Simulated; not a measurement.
**ZnS2 (Pa-3): the gap up the ladder of methods**

Wanted: a ladder of band gaps for ZnS2 (Pa-3), from density functionals to G0W0.

Calculated with an electronic-structure code; density functionals, hybrids and G0W0, plane waves, PAW.

## Step 1: Starting point

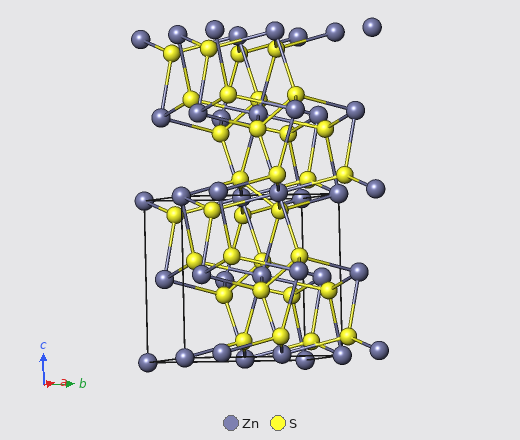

Start, viewed slightly off an axis; zinc blue, sulfur yellow. 2×1×2 cells are drawn. Bonds to atoms that aren't drawn are left out. Some periodic images of atoms are drawn too.

The cell and positions are those that the Materials Project relaxed with its own functionals (PBE, PBE+U or r2SCAN), kept fixed. At the settings of the band run the largest force is still 0.23 eV/Å. The default PAW set here is soft_2. Its files were made with PBE.

## Step 2: LDA on the 4×4×4 mesh

Levels along a band path and on the mesh show where this functional puts the band edges.

This step: DFT, LDA, plane waves, PAW.

Input file input.yaml:

```yaml
crystal:
  lattice:
    - [5.94543046, 0.0, 0.0]
    - [0.0, 5.94543046, 0.0]
    - [0.0, 0.0, 5.94543046]
  atoms:
    - { symbol: Zn, position: [0.5, 0.5, 0.0] }
    - { symbol: Zn, position: [0.5, 0.0, 0.5] }
    - { symbol: Zn, position: [0.0, 0.5, 0.5] }
    - { symbol: Zn, position: [0.0, 0.0, 0.0] }
    - { symbol: S, position: [0.10024639, 0.89975361, 0.39975361] }
    - { symbol: S, position: [0.89975361, 0.39975361, 0.10024639] }
    - { symbol: S, position: [0.39975361, 0.10024639, 0.89975361] }
    - { symbol: S, position: [0.60024639, 0.60024639, 0.60024639] }
    - { symbol: S, position: [0.89975361, 0.10024639, 0.60024639] }
    - { symbol: S, position: [0.10024639, 0.60024639, 0.89975361] }
    - { symbol: S, position: [0.60024639, 0.89975361, 0.10024639] }
    - { symbol: S, position: [0.39975361, 0.39975361, 0.39975361] }
kpoints:
  mp_grid: { grid: [4, 4, 4] }
  band_path:
    path:
      - [[0.0, 0.0, 0.0], [0.0, 0.5, 0.0], [0.5, 0.5, 0.0], [0.0, 0.0, 0.0], [0.5, 0.5, 0.5], [0.0, 0.5, 0.0]]
      - [[0.5, 0.5, 0.5], [0.5, 0.5, 0.0], [0.5, 0.0, 0.0]]
    npoints: 10
hamiltonian:
  xc: lda
scf:
  occupations: { method: fermi_dirac, width: 0.02 }
  n_extra_bands: 8
output:
  eigenvalues: true
  forces: true
  stress: true
```

Started as:

```sh
$ dft run input.yaml --threads 24 --pin off --max-ram 82944MiB --backend cuda --events-out ev --progress --plain --runs-dir out --devices 1 --max-vram 78GiB
```

Numbers of over 12 decimals in the logs are rounded to 6 here.

The program printed:

```text
scf.n_extra_bands = 8 over 48 filled bands (N_el = 96.0): the run solves 56 bands
GPUs: using 1 of 1 available (devices: 1).
Engine: dft, aarch64-unknown-linux-gnu
Pseudopotentials: kind: paw
Pseudopotential: Zn, paw, valence charge 12, recommended cutoff 420 eV (normal), Zn.paw
Pseudopotential: S, paw, valence charge 6, recommended cutoff 420 eV (normal), S.paw
Functional definition: SPW92
  exchange = slater_x
  correlation = pw_c
device memory: the entry about to start is reckoned to put 13.5 GiB on a device that reports 172.9 GiB free (of which the cap on the GPU budget leaves the run 78.0 GiB)
GPU FFT provider: cuFFT
GPU libraries: cuBLAS 13.8.1, cuFFT 12.4.0, cuSOLVER 12.3.2
GPU matrix products: emulated (plane waves: as basis.precision tells), large ones in fixed point in workspaces of 1.00 GiB
Crystal: 12 atoms, lattice volume = 210.160 Å³
Basis set: ecut = 420 eV, 4067 PW (Γ)
Bands: 56, of which v1, the nominal top of the filled ones, is band 48 counted from 1 (47 counted from 0)
Symmetry: 24 space group operations
Space group: Pa-3 (ITA 205), of the structure as read, at distance tolerance 5.9e-5 Å
k-points: 11 of 64
Non-local potential: Zn, projectors of the file, l = 0: 2, l = 1: 2, l = 2: 3, l = 3: 1
Non-local potential: S, projectors of the file, l = 0: 2, l = 1: 2, l = 2: 2
PAW form: soft (Blöchl's): semilocal exchange-correlation on the pseudo side does not see the compensation charge
PAW frozen core: Zn, regenerated for the run's functional, and the local potential with it (the file was generated under x = pbe(κ = 0.804, μ = 0.219515), c = pbe(β = 0.066725))
PAW frozen core: S, regenerated for the run's functional, and the local potential with it (the file was generated under x = pbe(κ = 0.804, μ = 0.219515), c = pbe(β = 0.066725))
PAW one-centre angular grid: Zn, 590 points (default); XC on 64 Gauss nodes
PAW one-centre angular grid: S, 110 points (default); XC on 64 Gauss nodes
Initial density: superposition of atomic densities (neutral atoms: chi_scale 0, normalization atom), corrected by the library's trained network
Initial wavefunctions: pseudopotential atomic-orbital guess
GPU buffer pool allocated for 64000 grid points (all kernels)
GPU transforms: local potential and band sums: pruned to the plane-wave sphere, on 40×40×40
Functional: x = slater, c = lda
SCF iter   1: F=—  HF=-19946.438687 eV  |F-HF|=—  |Δ(HF+E_count)|=         —  Δρ=7.13e-3  dr2=9.26e-2  ethr=1.77e-3  ⟨swp⟩=8.6  Hψ=2578  notcnv=0
preconditioner: auto → Resta (q_TF=auto, 2.394 Å⁻¹)  ε∞=8.2  [insulator: Δε(μ)=1.220 eV  Ē_g=9.326 eV  σ=0.020 eV  W_gap=1.00  n_scr=56 (ndim 8)  ℏωp=25.1 eV  f_vac=0.000  D(μ)=0.00/eV (n_scr^D=0)  ε∞_Penn≈8.2]
SCF iter   2: F=—  HF=-19946.418867 eV  |F-HF|=—  |Δ(HF+E_count)|=   1.98e-2  Δρ=3.58e-3  dr2=2.67e-2  ethr=9.64e-5  ⟨swp⟩=2.9  Hψ=1282  notcnv=0  defer=37
SCF iter   3: F=—  HF=-19946.413842 eV  |F-HF|=—  |Δ(HF+E_count)|=   5.03e-3  Δρ=2.09e-3  dr2=4.52e-3  ethr=2.78e-5  ⟨swp⟩=2.2  Hψ=1073  notcnv=0  defer=39
SCF iter   4: F=—  HF=-19946.410887 eV  |F-HF|=—  |Δ(HF+E_count)|=   2.95e-3  Δρ=3.81e-4  dr2=1.90e-4  ethr=4.71e-6  ⟨swp⟩=2.0  Hψ=1061  notcnv=0  defer=39
SCF iter   5: F=—  HF=-19946.410895 eV  |F-HF|=—  |Δ(HF+E_count)|=   7.83e-6  Δρ=7.77e-5  dr2=1.31e-5  ethr=1.98e-7  ⟨swp⟩=3.0  Hψ=1149  notcnv=0  defer=39
SCF iter   6: F=—  HF=-19946.410880 eV  |F-HF|=—  |Δ(HF+E_count)|=   1.49e-5  Δρ=2.42e-5  dr2=1.20e-6  ethr=1.36e-8  ⟨swp⟩=2.0  Hψ=1065  notcnv=0  defer=39
SCF iter   7: F=-19946.410880 eV  HF=-19946.410880 eV  |F-HF|=1.12e-9  |Δ(HF+E_count)|=   2.89e-7  Δρ=3.62e-6  dr2=2.32e-8  ethr=1.04e-10  ⟨swp⟩=7.8  Hψ=2745  notcnv=0
SCF 1 converged in 7 iterations: F = -19946.410880 eV  dr2 = 2.32e-8
[...]
device memory: the entry about to start is reckoned to put 9.1 GiB on a device that reports 174.3 GiB free (of which the cap on the GPU budget leaves the run 78.0 GiB)
NSCF: frozen V_eff on 72 k-points, pencils in batches of 32, up to order 248
SCF converged after 7 iterations
Free energy (F): -19946.410880 eV
Harris-Foulkes:  -19946.410880 eV  (|F-HF|=1.12e-9)
Internal energy: -19946.410880 eV  (E = F + TS)
E sigma→0 (E₀):  -19946.410880 eV
Fermi energy:    8.548316 eV
--- Per-component energies (eV) ---
  E_band       = 116.141333
  E_kinetic    = 1383.110413
  E_local      = -8191.434903  (includes V_loc(G=0)·N_el)
  E_nonlocal   = 2712.347807
  E_hartree    = 3388.564756
  E_xc         = -1309.657853
  E_vxc        = -913.255400  (∫ρ·V_xc dr)
  E_paw        = -11584.273551  (= ΣΔE_a)
  E_vpaw       = -1651.752805  (= ΣTr[D̂ρ^β])
  E_aug_tail   = -0.001438  (compensation charges beyond the density's cutoff)
  E_ewald      = -6352.520257
  E_core_change = 7.454146  (= ΣΔE_core)
  E_smearing   = -0.000000  (= −TS)
  E_closure    = -0.000000  (closes the sum)
  Σ components = -19946.410880   (vs F -19946.410880, Δ=0.00e0)
--- Forces (eV/Å), atoms counted from 1 ---
  atom   1  Zn     0.00000000    -0.00000000     0.00000000
  atom   2  Zn     0.00000000    -0.00000000     0.00000000
  atom   3  Zn     0.00000000     0.00000000     0.00000000
  atom   4  Zn     0.00000000    -0.00000000    -0.00000000
  atom   5  S      0.13121672    -0.13121672    -0.13121672
  atom   6  S     -0.13121672    -0.13121672     0.13121672
  atom   7  S     -0.13121672     0.13121672    -0.13121672
  atom   8  S      0.13121672     0.13121672     0.13121672
  atom   9  S     -0.13121672     0.13121672     0.13121672
  atom  10  S      0.13121672     0.13121672    -0.13121672
  atom  11  S      0.13121672    -0.13121672     0.13121672
  atom  12  S     -0.13121672    -0.13121672    -0.13121672
  max |Σ_I F_I| component: 5.55e-17 eV/Å
--- Stress (GPa, compression-positive) ---
       -4.371744       0.000000       0.000000
        0.000000      -4.371744       0.000000
        0.000000       0.000000      -4.371744
  P = ⅓ Tr σ = -4.3717 GPa (-43.717 kbar)
--- Band table (eV; the first three rows and the last of 11) ---
  k-point 0: bands = [... 44 lower, 7.2062, 7.2062, 7.9280, 7.9280, 9.5668, 10.0733, 10.7017, 10.7017, ... 4 higher]
  k-point 1: bands = [... 44 lower, 6.9432, 7.0008, 7.4119, 7.8815, 9.5565, 9.7940, 10.2682, 10.3632, ... 4 higher]
  k-point 2: bands = [... 44 lower, 6.0957, 6.0957, 7.7060, 7.7060, 9.7385, 9.7385, 9.7947, 9.7947, ... 4 higher]
  k-point 10: bands = [... 44 lower, 5.5633, 5.5633, 5.5633, 5.5633, 9.7640, 9.7640, 9.7640, 9.7640, ... 4 higher]
```

It took 1.2 s on 1 × NVIDIA GB200 (shared by 2 runs) with 24 threads of Arm Neoverse V2, shared host; peak memory 1.1 GiB.

The column dr2 measures how far the density is from self-consistency, as an energy; F and HF (Harris–Foulkes) agree once it is small.

Numbers from this step:

* pressure: -4.372 GPa
* filled bands: 48
* gap: 1.263 eV
* valence top at: Γ
* conduction bottom at: k = (0.200, 0.200, 0.200)
* least direct gap: 1.639 eV

Over mesh and path the gap is 1.263 eV, from k = Γ to k = (0.200, 0.200, 0.200). The least direct gap found is 1.639 eV, at k = Γ. The pressure in this cell is -4 GPa; the cell is kept.

## Step 3: r2SCAN on the 4×4×4 mesh

r2SCAN is a meta-GGA: it depends on the kinetic-energy density as well as on the density and its gradient.

This step: DFT, r2SCAN, plane waves, PAW.

input.yaml: that of step 2 with these lines changed.

```diff
@@ -22,9 +22,13 @@
     path:
-      - [[0.0, 0.0, 0.0], [0.0, 0.5, 0.0], [0.5, 0.5, 0.0], [0.0, 0.0, 0.0], [0.5, 0.5, 0.5], [0.0, 0.5, 0.0]]
-      - [[0.5, 0.5, 0.5], [0.5, 0.5, 0.0], [0.5, 0.0, 0.0]]
-    npoints: 10
+      - [0.0, 0.0, 0.0]
+      - [0.0, 0.5, 0.0]
+      - [0.5, 0.5, 0.0]
+      - [0.5, 0.5, 0.5]
+      - [0.5, 0.0, 0.0]
+      - [0.2, 0.2, 0.2]
+    npoints: 1
 hamiltonian:
-  xc: lda
+  xc: r2scan
 scf:
-  occupations: { method: fermi_dirac, width: 0.02 }
+  occupations: { method: fixed }
   n_extra_bands: 8
```

The program printed:

```text
[...]
GPUs: using 1 of 1 available (devices: 1).
[...]
GPU FFT provider: cuFFT
GPU libraries: cuBLAS 13.8.1, cuFFT 12.4.0, cuSOLVER 12.3.2
[...]
Crystal: 12 atoms, lattice volume = 210.160 Å³
Basis set: ecut = 500 eV, 5377 PW (Γ), exchange–correlation on 180×180×180 points (64 copies of the dense FFT grid, shifted against one another)
Bands: 56, of which v1, the nominal top of the filled ones, is band 48 counted from 1 (47 counted from 0)
Symmetry: 24 space group operations
[...]
k-points: 11 of 64
[...]
GPU buffer pool allocated for 91125 grid points (all kernels)
[...]
SCF iter   1: F=—  HF=-20555.302608 eV  |F-HF|=—  |Δ(HF+E_count)|=         —  Δρ=1.46e-2  dr2=2.23e-1  dr2_τ=7.62e-2  ethr=1.77e-3  ⟨swp⟩=4.3  Hψ=2293  notcnv=0  defer=58
[...]
atom   7  S     -0.06167176     0.06167176    -0.06167176
  atom   8  S      0.06167176     0.06167176     0.06167176
  atom   9  S     -0.06167176     0.06167176     0.06167176
  atom  10  S      0.06167176     0.06167176    -0.06167176
  atom  11  S      0.06167176    -0.06167176     0.06167176
  atom  12  S     -0.06167176    -0.06167176    -0.06167176
  max |Σ_I F_I| component: 4.16e-17 eV/Å
--- Stress (GPa, compression-positive) ---
        0.288600       0.000000       0.000000
        0.000000       0.288600       0.000000
        0.000000       0.000000       0.288600
  P = ⅓ Tr σ = 0.2886 GPa (2.886 kbar)
--- Band table (eV; the first three rows and the last of 11) ---
  k-point 0: bands = [... 44 lower, 7.2369, 7.2369, 7.9472, 7.9472, 9.9837, 10.8894, 11.1719, 11.1719, ... 4 higher]
  k-point 1: bands = [... 44 lower, 6.9757, 7.0187, 7.4364, 7.9017, 10.2052, 10.2084, 10.7554, 10.8458, ... 4 higher]
  k-point 2: bands = [... 44 lower, 6.1245, 6.1245, 7.7293, 7.7293, 10.2744, 10.2744, 10.2816, 10.2816, ... 4 higher]
  k-point 10: bands = [... 44 lower, 5.5796, 5.5796, 5.5796, 5.5796, 10.3097, 10.3097, 10.3097, 10.3097, ... 4 higher]
[key lines of the parts left out:]
SCF converged after 8 iterations
Free energy (F): -20555.332175 eV
Fermi energy:    7.947224 eV
```

Run time: 1.7 s. Hardware: 1 × NVIDIA GB200 (shared by 2 runs) with 24 threads; peak memory 1.2 GiB.

This step gave:

```
pressure             : 0.2886 GPa
gap                  : 1.829 eV
valence top at       : Γ
conduction bottom at : k = (0.250, 0.250, 0.250)
least direct gap     : 2.037 eV
```

Over mesh and listed points the gap is 1.829 eV, from k = Γ to k = (0.250, 0.250, 0.250). The least direct gap found is 2.037 eV, at k = Γ. r2SCAN against LDA: 1.829 − 1.263 = +0.566 eV. The runs also differ in plane-wave cutoff (420 eV and 500 eV), and the conduction bottom lies at another k point, so how much of this comes from the functional alone is not known.

## Step 4: HSE06 on the 4×4×4 mesh

HSE06 mixes in a quarter of exact exchange at short range.

This step: DFT, HSE06, plane waves, PAW.

input.yaml: that of step 3 with these lines changed.

```diff
@@ -30,3 +30,3 @@
 hamiltonian:
-  xc: r2scan
+  xc: hse06
 scf:
@@ -36,3 +36 @@
   eigenvalues: true
-  forces: true
-  stress: true
```

The program printed:

```text
[...]
GPUs: using 1 of 1 available (devices: 1).
[...]
davidson cushion auto → on  (no smearing: the cushion is to keep the highest requested band from converging to the state above it; pin scf.eigensolver.cushion to override)
[...]
Crystal: 12 atoms, lattice volume = 210.160 Å³
Basis set: ecut = 420 eV, 4067 PW (Γ)
Bands: 56, of which v1, the nominal top of the filled ones, is band 48 counted from 1 (47 counted from 0)
[...]
Fermi energy:    7.516035 eV
[...]
--- Band table (eV; the first three rows and the last of 11) ---
  k-point 0: bands = [... 44 lower, 6.7663, 6.7663, 7.5160, 7.5160, 10.4069, 11.1746, 11.6660, 11.6660, ... 4 higher]
  k-point 1: bands = [... 44 lower, 6.5069, 6.5532, 6.9932, 7.4761, 10.4902, 10.6274, 11.1660, 11.2659, ... 4 higher]
  k-point 2: bands = [... 44 lower, 5.6347, 5.6347, 7.3092, 7.3092, 10.5994, 10.5994, 10.6362, 10.6362, ... 4 higher]
  k-point 10: bands = [... 44 lower, 5.1021, 5.1021, 5.1021, 5.1021, 10.6720, 10.6720, 10.6720, 10.6720, ... 4 higher]
[key lines of the parts left out:]
Free energy (F): -20501.797613 eV
```

Wall time 9.2 s (1 × NVIDIA GB200 (shared by 2 runs) with 24 threads); peak memory 1.8 GiB; 98 s of CPU time.

Numbers from this step:

```yaml
gap: 2.519 eV
valence_top_at: Γ
conduction_bottom_at: k = (0.250, 0.250, 0.250)
least_direct_gap: 2.891 eV
exact_exchange_fraction: 0.25
```

Over mesh and listed points the gap is 2.519 eV, from k = Γ to k = (0.250, 0.250, 0.250). The least direct gap found is 2.891 eV, at k = Γ. HSE06 against LDA: 2.519 − 1.263 = +1.256 eV. Mesh, set of files and cutoff are the same, but the conduction bottom lies at another k point, so this need not be the shift of one pair of states.

## Step 5: PBE0 on the 4×4×4 mesh

PBE0 mixes in a quarter of exact exchange at all distances.

This step: DFT, PBE0, plane waves, PAW.

input.yaml: that of step 4 with these lines changed.

```diff
@@ -30,3 +30,3 @@
 hamiltonian:
-  xc: hse06
+  xc: pbe0
 scf:
```

The program printed:

```text
[...]
GPUs: using 1 of 1 available (devices: 1).
[...]
Crystal: 12 atoms, lattice volume = 210.160 Å³
Basis set: ecut = 420 eV, 4067 PW (Γ)
Bands: 56, of which v1, the nominal top of the filled ones, is band 48 counted from 1 (47 counted from 0)
Symmetry: 24 space group operations
[...]
k-points: 11 of 64
[...]
Fermi energy:    7.157733 eV
[...]
--- Band table (eV; the first three rows and the last of 11) ---
  k-point 0: bands = [... 44 lower, 6.3927, 6.3927, 7.1577, 7.1577, 10.7618, 11.5195, 12.0454, 12.0454, ... 4 higher]
  k-point 1: bands = [... 44 lower, 6.1316, 6.1803, 6.6257, 7.1177, 10.8304, 10.9894, 11.5349, 11.6363, ... 4 higher]
  k-point 2: bands = [... 44 lower, 5.2509, 5.2509, 6.9481, 6.9481, 10.9508, 10.9508, 10.9951, 10.9951, ... 4 higher]
  k-point 10: bands = [... 44 lower, 4.7107, 4.7107, 4.7107, 4.7107, 11.0142, 11.0142, 11.0142, 11.0142, ... 4 higher]
[key lines of the parts left out:]
Free energy (F): -20503.635442 eV
```

The job ended after 8.6 s (1 × NVIDIA GB200 (shared by 2 runs) with 24 threads; peak memory 1.8 GiB).

Numbers from this step:

```yaml
gap: 3.212 eV
valence_top_at: Γ
conduction_bottom_at: k = (0.250, 0.250, 0.250)
least_direct_gap: 3.604 eV
exact_exchange_fraction: 0.25
```

Over mesh and listed points the gap is 3.212 eV, from k = Γ to k = (0.250, 0.250, 0.250). The least direct gap found is 3.604 eV, at k = Γ. PBE0 against HSE06: 3.212 − 2.519 = +0.693 eV, with the same mesh, files and cutoff, and both edges at the same k points.

## Step 6: G0W0@LDA, 2×2×2 mesh, 965 empty bands, screening to 160 eV

G0W0 replaces the xc potential by a self-energy built once from the orbitals of the start. Levels are corrected in the window of bands that the input names, at points of the mesh.

This step: G0W0 on LDA, plane waves, PAW.

input.yaml: that of step 5 with these lines changed.

```diff
@@ -19,18 +19,12 @@
 kpoints:
-  mp_grid: { grid: [4, 4, 4] }
-  band_path:
-    path:
-      - [0.0, 0.0, 0.0]
-      - [0.0, 0.5, 0.0]
-      - [0.5, 0.5, 0.0]
-      - [0.5, 0.5, 0.5]
-      - [0.5, 0.0, 0.0]
-      - [0.2, 0.2, 0.2]
-    npoints: 1
+  mp_grid: { grid: [2, 2, 2] }
 hamiltonian:
-  xc: pbe0
+  xc: lda
 scf:
   occupations: { method: fixed }
-  n_extra_bands: 8
-output:
-  eigenvalues: true
+gw:
+  n_empty_bands: 965
+  ecut_chi: 160.0
+  qp_bands: [v4, c4]
+  qp_kpoints: band_edges
+  screening: { model: contour_deformation }
```

The program printed:

```text
GPUs: using 1 of 1 available (devices: 1).
[...]
GPU FFT provider: cuFFT
GPU libraries: cuBLAS 13.8.1, cuFFT 12.4.0, cuSOLVER 12.3.2
[...]
Crystal: 12 atoms, lattice volume = 210.160 Å³
Basis set: ecut = 420 eV, 4067 PW (Γ)
Bands: 60, of which v1, the nominal top of the filled ones, is band 48 counted from 1 (47 counted from 0)
Symmetry: 24 space group operations
[...]
k-points: 4 of 8
[...]
0    52     10.7091   -10.2869    -5.1391   -15.9788  0.7280    11.2772    11.2619  root
[...]
3    49      9.7672    -9.5993    -4.4976   -14.6200  0.7697    10.2948    10.2902  root
     3    50      9.7672    -9.5993    -4.4976   -14.6200  0.7697    10.2948    10.2902  root
     3    51      9.7672    -9.5993    -4.4976   -14.6200  0.7697    10.2948    10.2902  root
     3    52      9.7672    -9.5993    -4.4976   -14.6200  0.7697    10.2948    10.2902  root
[key lines of the parts left out:]
SCF converged after 7 iterations
Free energy (F): -19946.305837 eV
Fermi energy:    7.937155 eV
```

It took 4.6 s on 1 × NVIDIA GB200 (shared by 2 runs) with 24 threads; peak memory 2.1 GiB; 12 s of CPU time.

Numbers from this step:

```
bands summed                                    : 1013
RPA ε∞ on this mesh (eigenvalues)               : 9.640, 9.640, 9.640
plane waves in the screening matrix             : 949
G0W0 gap over the corrected points              : 2.711 eV
k of the valence top                            : 0, 0, 0
k of the conduction bottom                      : 0, -0.5, -0.5
starting gap on the mesh                        : 1.635 eV
Z at the valence top                            : 0.7524
Z at the conduction bottom                      : 0.7648
least direct G0W0 gap over the corrected points : 2.718 eV
```

Over all 4 irreducible mesh points the G0W0 gap is 2.711 eV, from k = Γ to k = (0.000, -0.500, -0.500). The LDA gap of this run on the mesh is 1.635 eV. Other states bound it: the two that bound the G0W0 gap lie 1.663 eV apart in LDA, so state for state the correction is 2.711 − 1.663 = +1.048 eV, while gap against gap it is 2.711 − 1.635 = +1.076 eV.

(Part 1 of 2 ends here.)

[Paths, hosts, dates, memory and timing lines, banners, echoed tables and standing remarks are left out of the program output.]

[Logs are printed without paths, hosts, clocks, repeated set-up lines and the standing remarks that a program may print on its own settings, such as how far it seeks lower states.]

[Runs of the session that timed out or met a known fault of the program may be left out.]

[Cells called generated may have been cut or substituted from an entry of the Crystallography Open Database or the Materials Project.]

[Hosts, paths, dates, database ids (printed as entryN), source tags and the programs' standing remarks are cut or masked in the printed files.]

[Where an RPA ε∞ is given, it is that of the G0W0 mesh and is not shown converged in it. Names of k-points follow the symmetry that the program found, which can be lower than the space group named. Band edges on a path are those of the sampled points; other points can move an edge, and change direct to indirect where valleys lie close.]

[Hybrid gaps are those of their k-mesh and are not shown converged in it.]
